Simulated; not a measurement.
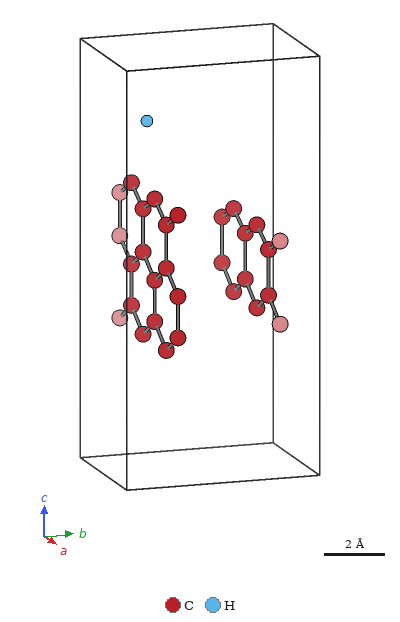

Figure 1. The structure as given in the input (ball-and-stick view of the cell of the calculation, with the vacuum cut short, seen slightly off an axis; neighbours outside the cell are drawn fainter). An atom can appear more than once, as a periodic image.

## C20H: a failed or faulty run and its cure

System: C20H (slab, 21 atoms in the cell).
Method of run A: DFT, pbe96, dispersion d3bj, plane waves, PAW, PAW set soft_1.

The structure derives from a Materials Project entry. Text and figures count atoms from 1; the logs count them from 0 in places.

### The input, run A
```yaml
crystal:
  lattice:
    - [4.9292027291, 0.0, 0.0]
    - [0.0, 6.8054113579, 0.0]
    - [0.0, 0.0, 22.2346643469]
  atoms:
    - { symbol: C, position: [0.3122885183, 0.2500141188, 0.1798992752] }
    - { symbol: C, position: [0.8122885183, 0.2500141188, 0.1798992752] }
    - { symbol: C, position: [0.062263501, 0.2500141188, 0.2119095571] }
    - { symbol: C, position: [0.562263501, 0.2500141188, 0.2119095571] }
    - { symbol: C, position: [0.1871989222, 0.7499858812, 0.2279080302] }
    - { symbol: C, position: [0.6871989222, 0.7499858812, 0.2279080302] }
    - { symbol: C, position: [0.4371739048, 0.7499858812, 0.259918312] }
    - { symbol: C, position: [0.9371739048, 0.7499858812, 0.259918312] }
    - { symbol: C, position: [0.062109326, 0.2500141188, 0.2759167852] }
    - { symbol: C, position: [0.562109326, 0.2500141188, 0.2759167852] }
    - { symbol: C, position: [0.3120409925, 0.2500133946, 0.3071026518] }
    - { symbol: C, position: [0.8120409925, 0.2500133946, 0.3071026518] }
    - { symbol: C, position: [0.4371093881, 0.7499905632, 0.3309339292] }
    - { symbol: C, position: [0.9371093881, 0.7499905632, 0.3309339292] }
    - { symbol: C, position: [0.1866551682, 0.7499900467, 0.3565506911] }
    - { symbol: C, position: [0.6866551682, 0.7499900467, 0.3565506911] }
    - { symbol: C, position: [0.3119519864, 0.2500147752, 0.3740490919] }
    - { symbol: C, position: [0.8119519864, 0.2500147752, 0.3740490919] }
    - { symbol: C, position: [0.0621664184, 0.2500173699, 0.40183491] }
    - { symbol: C, position: [0.5621664184, 0.2500173699, 0.40183491] }
    - { symbol: H, position: [0.3954997517, 0.2500173699, 0.514271957] }
basis:
  ecutwfc: 420
kpoints:
  mp_grid: { grid: [6, 4, 1] }
hamiltonian:
  xc: pbe96
  pseudopotentials: { kind: paw, paw: { folder: soft_1 } }
  dispersion: d3bj
scf:
  occupations: { method: gaussian, width: 0.1 }
  max_iter: 60
output:
  forces: true
  eigenvalues: true
efield:
  axis: 3
  dipole_correction: true
  ramp_width: 0.04
```

Launched with:
```bash
dft run input.yaml --threads 4 --pin off --max-ram 12288MiB --backend cpu --events-out ev --progress --plain --runs-dir out
```

Hardware: 4 threads of Arm Neoverse N1, 98 GiB of memory available, shared host.

### Output (run A)
```
Error: YAML parse error: error: line 33 column 7: hamiltonian.xc: unknown variant `pbe96`, expected one of `lda`, `lda-pw`, `pw92`, `pbe`, `pbesol`, `rpbe`, `revpbe`, `blyp`, `pbe0`, `revpbe0`, `b3lyp`, `b3lyp5`, `hse06`, `wpbeh`, `hiss`, `lc_wpbe`, `cam_b3lyp`, `hf`, `r2scan`, `r2scanh`, `r2scan0`, `r2scan50`
  --> <input>:33:7
   |
31 |   mp_grid: { grid: [6, 4, 1] }
32 | hamiltonian:
33 |   xc: pbe96
   |       ^ hamiltonian.xc: unknown variant `pbe96`, expected one of `lda`, `lda-pw`, `pw92`, `pbe`, `pbesol`, `rpbe`, `revpbe`, `blyp`, `pbe0`, `revpbe0`, `b3lyp`, `b3lyp5`, `hse06`, `wpbeh`, `hiss`, `lc_wpbe`, `cam_b3lyp`, `hf`, `r2scan`, `r2scanh`, `r2scan0`, `r2scan50`
34 |   pseudopotentials: { kind: paw, paw: { folder: soft_1 } }
35 |   dispersion: d3bj
   |
```

What should be changed in this input?

Answer. This input holds a deliberate fault: an unknown functional (`hamiltonian.xc`). The program refused the input: “YAML parse error: error: line 33 column 7: hamiltonian.xc: unknown variant `pbe96`, expected one of `lda`, `lda-pw`, `pw92`, `pbe`, `pbesol`, `rpbe`, `revpbe`, `blyp`, `pbe0`, `revpbe0`, `b3lyp`, `b3lyp5`, `hse06`, `wpbeh`, `hiss`, `lc_wpbe`, `cam_b3lyp`, `hf`, `r2scan`, `r2scanh`, `r2scan0`, `r2scan50` --> …”

A run of the same system that converges differs from this input as follows (lines with − go, lines with + come):
```diff
-  xc: pbe96
+  xc: pbe
-  max_iter: 60
```

### Output, shortened to warnings, some set-up lines, iterations and results (run B)
```
Basis set: ecut = 420 eV, 14537 PW (Γ), exchange–correlation on 72×96×300 points (8 copies of the dense FFT grid, shifted against one another)
Symmetry: 1 space group operations
k-points: 14 of 24 (time reversal used)
[...]
SCF iter   1: F=—  HF=-5020.828465 eV  |F-HF|=—  |Δ(HF+E_count)|=         —  Δρ=6.28e-2  dr2=3.52e1  ethr=3.10e-3  p=-0.000 e·Å  D=-2.03e-8 V/Å  ΔV_dip=0.00 eV  …
SCF iter   2: F=—  HF=-5013.180019 eV  |F-HF|=—  |Δ(HF+E_count)|=    7.65e0  Δρ=3.39e-2  dr2=2.22e1  ethr=3.10e-3  p=0.665 e·Å  D=1.61e-1 V/Å  ΔV_dip=-3.58 eV  …
SCF iter   3: F=—  HF=-5010.489053 eV  |F-HF|=—  |Δ(HF+E_count)|=    2.69e0  Δρ=8.63e-3  dr2=1.02e0  ethr=3.10e-3  p=0.244 e·Å  D=5.91e-2 V/Å  ΔV_dip=-1.31 eV  …
SCF iter   4: F=—  HF=-5010.494856 eV  |F-HF|=—  |Δ(HF+E_count)|=   5.80e-3  Δρ=5.54e-3  dr2=8.37e-1  ethr=1.25e-3  p=0.103 e·Å  D=2.49e-2 V/Å  ΔV_dip=-0.55 eV  …
SCF iter   5: F=—  HF=-5010.447971 eV  |F-HF|=—  |Δ(HF+E_count)|=   4.69e-2  Δρ=2.39e-3  dr2=8.10e-2  ethr=1.03e-3  p=0.126 e·Å  D=3.06e-2 V/Å  ΔV_dip=-0.68 eV  …
[... 6 lines ...]
SCF iter  12: F=—  HF=-5010.431136 eV  |F-HF|=—  |Δ(HF+E_count)|=   1.85e-4  Δρ=8.98e-6  dr2=1.11e-6  ethr=2.04e-8  p=0.075 e·Å  D=1.82e-2 V/Å  ΔV_dip=-0.41 eV  …
SCF iter  13: F=—  HF=-5010.431137 eV  |F-HF|=—  |Δ(HF+E_count)|=   9.02e-7  Δρ=6.04e-6  dr2=7.09e-7  ethr=1.37e-9  p=0.075 e·Å  D=1.83e-2 V/Å  ΔV_dip=-0.41 eV  …
SCF iter  14: F=—  HF=-5010.431137 eV  |F-HF|=—  |Δ(HF+E_count)|=   3.71e-7  Δρ=2.23e-6  dr2=1.01e-7  ethr=8.76e-10  p=0.075 e·Å  D=1.83e-2 V/Å  ΔV_dip=-0.41 eV  …
SCF iter  15: F=-5010.431137 eV  HF=-5010.431137 eV  |F-HF|=3.49e-8  |Δ(HF+E_count)|=   3.48e-8  Δρ=1.06e-6  dr2=1.89e-8  ethr=1.23e-10  p=0.076 e·Å  D=1.83e-2 V/Å  …
SCF 1 converged in 15 iterations: F = -5010.431137 eV  dr2 = 1.89e-8
SCF converged after 15 iterations
Free energy (F): -5010.431137 eV
Harris-Foulkes:  -5010.431137 eV  (|F-HF|=3.49e-8)
Internal energy: -5010.335687 eV  (E = F + TS)
E sigma→0 (E₀):  -5010.383412 eV
Entropy (-TS):   -0.095450 eV (-4.545 meV/atom)
Fermi energy:    -3.322553 eV
Dipole field:    D = 0.018284 V/Å  (p = 0.075364 e·Å, saw-weighted, corrected)
Work function:   Φ+ = 6.2220 eV   Φ− = 6.6285 eV
Levels:          The Fermi level and band energies are counted from a zero that moves with the ramp; work functions are not
--- Per-component energies (eV) ---
  E_band       = -900.179038
  E_kinetic    = 1723.879122
  E_local      = -39197.740110  (includes V_loc(G=0)·N_el)
  E_nonlocal   = 480.285190
  E_hartree    = 18691.158084
  E_xc         = -926.632085
  E_vxc        = -1138.939424  (∫ρ·V_xc dr)
  E_paw        = -1997.620751  (= ΣΔE_a)
  E_vpaw       = -151.681424  (= ΣTr[D̂ρ^β])
  E_aug_tail   = -0.000305  (compensation charges beyond the density's cutoff)
  E_efield     = 0.000689  (sawtooth field / dipole correction)
  E_vefield    = 1.705343  (∫n·V_field dr)
  E_ewald      = 16218.514344
  E_disp       = -2.179866  (pairwise vdW)
  E_smearing   = -0.095450  (= −TS)
  E_closure    = 0.000000  (closes the sum)
  Σ components = -5010.431137   (vs F -5010.431137, Δ=0.00e0)
--- Forces (eV/Å), atoms counted from 1 ---
  atom   1  C     -0.15464166     0.00000549     2.25208181
  atom   2  C      0.05718919     0.00000601     2.11351088
  atom   3  C      0.03274851    -0.00004197    -3.24569669
  atom   4  C      0.05419334    -0.00004599    -3.74049554
  atom   5  C      0.06827115    -0.00002750     3.22895213
  atom   6  C      0.06092394    -0.00002810     3.22722410
  atom   7  C     -0.06382007     0.00018121    -3.22325498
  atom   8  C     -0.06749859     0.00018167    -3.22020078
  atom   9  C      0.04200442    -0.00012247     1.11945249
  atom  10  C     -0.02486221    -0.00012037     1.29127488
  atom  11  C     -0.07343955     0.00000892     0.51622773
  atom  12  C      0.02979651     0.00000017     0.31494913
  atom  13  C      0.00624597    -0.00002988     0.04155832
  atom  14  C      0.00441422    -0.00002922     0.02276400
  atom  15  C     -0.00570476     0.00006254    -0.02210953
  atom  16  C     -0.00667377     0.00006645    -0.02935994
  atom  17  C     -0.18621720     0.00001609    -0.77975214
  atom  18  C      0.22999720     0.00000629    -0.44274232
  atom  19  C      0.20707576    -0.00004526     0.60293718
  atom  20  C     -0.53765017    -0.00004954     1.61678999
  atom  21  H      0.32764285     0.00000478    -1.64401467
  max |Σ_I F_I| component: 9.60e-5 eV/Å
```

### The two runs side by side

| quantity | run A | run B |
| --- | --- | --- |
| outcome | refused | converged |
| free energy per atom (eV) | – | −238.5920 |
| gap on the mesh (eV) | – | 0.00 |
| work function (eV) | – | 6.22 |
| largest force (eV/Å) | – | 3.741 |
| SCF iterations | – | 15 |
| irreducible k-points | – | 14 |
| plane waves at Γ | – | 14537 |
